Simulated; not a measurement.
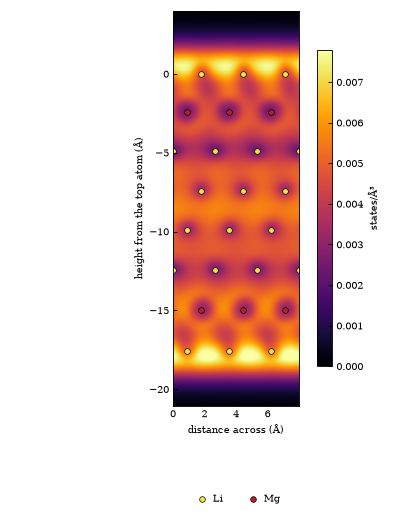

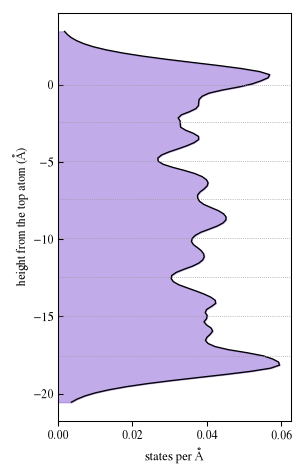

Density of all states between +0.25 and +0.50 eV (zero: the Fermi level) of Li4Mg(001) (R-3m bulk, the cell from a database of computed structures, not from a measurement, 8 atomic planes (those closer than 0.6 Å count as one), 18 Å, Li-terminated, slab composition Li3Mg): side view, averaged along the second cell vector, and the full density summed over planes, the part near the nuclei included (dotted lines mark the atomic planes).

The first picture shows the smooth PAW orbitals' density alone; the shares below count all of it.

All numbers here come from DFT PBE, scalar-relativistic, plane waves, PAW. Cutoff 420 eV, 33 × 33 k-points, Gaussian smearing 0.1 eV, dipole correction. The slab is a cut without reconstruction beyond its cell, at the source's lattice constants, with its lower half held fixed and the rest relaxed. No spin polarisation. The run warns that the functional's potential is rough in the thin density of the vacuum, where the tip is; weak contrasts and barriers may feel it.

```cif
data_structure
_symmetry_space_group_name_H-M 'P 1'
_symmetry_Int_Tables_number 1
_cell_length_a 3.0675
_cell_length_b 3.0675
_cell_length_c 35.8668
_cell_angle_alpha 90.000
_cell_angle_beta 90.000
_cell_angle_gamma 120.000
_cell_volume 292.27
loop_
_atom_site_label
_atom_site_type_symbol
_atom_site_fract_x
_atom_site_fract_y
_atom_site_fract_z
_atom_site_occupancy
Li1 Li 0.33333 0.66667 0.25093 1
Mg1 Mg 0.66667 0.33333 0.32210 1
Li2 Li 0.00000 0.00000 0.39328 1
Li3 Li 0.33333 0.66667 0.46444 1
Li4 Li 0.66667 0.33333 0.53353 1
Li5 Li 0.00000 0.00000 0.60298 1
Mg2 Mg 0.33333 0.66667 0.67210 1
Li6 Li 0.66667 0.33333 0.74026 1
```

The last single point, restarted from the relaxation's density, took 110 s on 1 thread of Arm Neoverse V1, on a shared host, peak memory 0.89 GiB.

Question: How is this energy window spread over the atomic planes?

Answer: The window holds 0.87 states per cell. Shares by plane (space cut midway between planes), top to bottom: Li 17 %, Mg 10 %, Li 9 %, Li 12 %, Li 11 %, Li 10 %, Mg 12 %, Li 18 %; the outer planes' shares include the vacuum, and density in a gap between layers is shared out between the planes on either side. The outer planes of both faces hold more than their share.
